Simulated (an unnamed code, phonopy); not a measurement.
# MoS2: pressure against volume, fitted and tested on a withheld row

The database entry behind the starting cell differs from later determinations by our own check (about 0.3 % long), so it need not match the best structure at ambient conditions.

System: MoS2, 2 Mo and 4 S in the cell, space group P6_3/mmc. From the study “MoS2 (P6_3/mmc): phonons against volume”.

Method: DFT PBEsol, scalar-relativistic, plane waves, PAW; PAW set soft_1 (unnamed code). Settings shared by all rows: cutoff 420 eV.

The table, with one value held back:

```csv
volume (Å³/atom),pressure (GPa)
17.381,0.831
17.65,0.354
17.919,0.001
18.188,?
18.456,-0.390
18.815,-0.489
```

Fit the rows given and predict the pressure at volume = 18.188 Å³/atom.

**Law.** The bulk modulus is B = −dP/d ln V, and it changes with volume, so the pressure is fitted as a parabola in u = ln(V/18.188). In symbols, P = c0 + c1 u + c2 u², with pressure in GPa.

**Fit.** Least squares on 5 rows gives c0 = -0.24747, c1 = -14.0195 and c2 = 210.839.

```csv
volume (Å³/atom),u,computed,fit,computed − fit
17.381,-0.045384,0.831,0.8231,0.0079
17.65,-0.030026,0.354,0.3636,-0.0096
17.919,-0.0149,0.001,0.0082,-0.0072
18.456,0.014627,-0.390,-0.4074,0.0174
18.815,0.033892,-0.489,-0.4804,-0.0086
```

At V = 18.188, where u = 0, the slope gives B = −dP/d ln V = 14 GPa. The fit crosses zero pressure at u = -0.0145, V = 17.93 Å³/atom.

**Prediction.** At volume = 18.188 Å³/atom, u = 0, so the law predicts -0.2475 GPa. The computed value is -0.236 GPa, 0.0115 above the prediction (4.6 % of it). The row lies between fitted rows, so this is an interpolation. The miss is about equal to the rms residual of the fit, 0.0108.

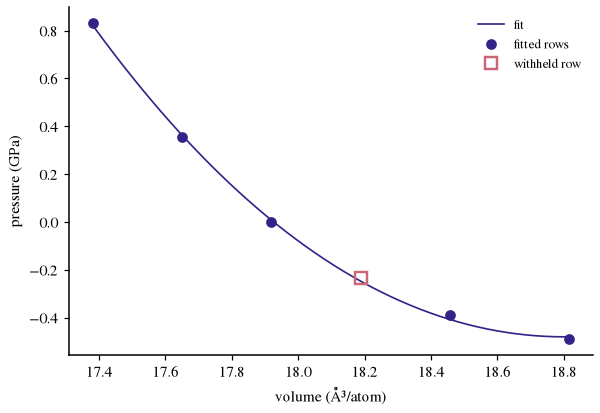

The rows, the fitted law and the withheld row.

Wall times in the study that this comes from, which may hold more runs than are used here (unnamed code, PBEsol, MoS2, 6 atoms, cutoff 420 eV), all on 1 × NVIDIA GB200 with 18 threads of Arm Neoverse V2, shared host:

| run | k-mesh | q-mesh | runs | wall time |
| --- | --- | --- | --- | --- |
| SCF | 6×6×2 | – | 1 | 1.4 s |
| cell relaxation | 12×12×4 | – | 7 | 2.4 to 5.3 s each |
| DFPT phonons | 12×12×4 | 3×3×1 | 6 | 15 to 16 s each |

[Logs are printed without paths, hosts, clocks, repeated set-up lines and the standing remarks that a program may print on its own settings, such as how far it seeks lower states.]

[Hosts, paths, dates, database ids (printed as entryN), source tags and the programs' standing remarks are cut or masked in the printed files.]

[A step with changed settings may run another functional than the one named; its input shows which.]
